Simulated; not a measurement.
# Second-order quadrupolar lines: ³⁹K in KHF₂

KHF₂, tetragonal, space group I4/mcm (No. 140). The field gradients at the nuclei come from an LDA calculation by the program. ³⁹K has spin 3/2. Drawn is its central transition under fast spinning, to second order in the quadrupolar coupling, with 0.25 ppm of broadening; dotted lines mark the isotropic shift.

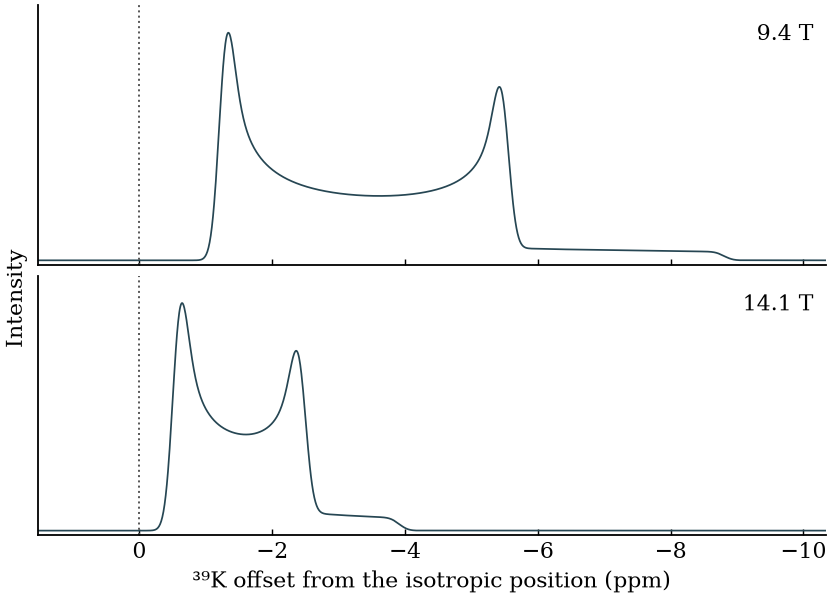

| site | neighbours | atoms in the computed cell | C_Q (MHz) | η |
| --- | --- | --- | --- | --- |
| K | eight F at 2.77 Å | 2 | 0.22 | 0.00 |

The steps and horns of the line aren't separate sites; they belong to crystallites turned differently against the field. The second-order effect pulls the line to the right of its isotropic position, the centre of gravity of K by 3.5 ppm at 9.4 T and by 1.6 ppm at 14.1 T. In ppm it falls with the square of the field, so the line also narrows by the same factor, 2.2.

Run time: 0.76 s on 4 threads of Arm Neoverse V2, shared host (SCF and fields at the nuclei, LDA, KHF2, 8 atoms, k-mesh 4×4×4, cutoff 420 eV).
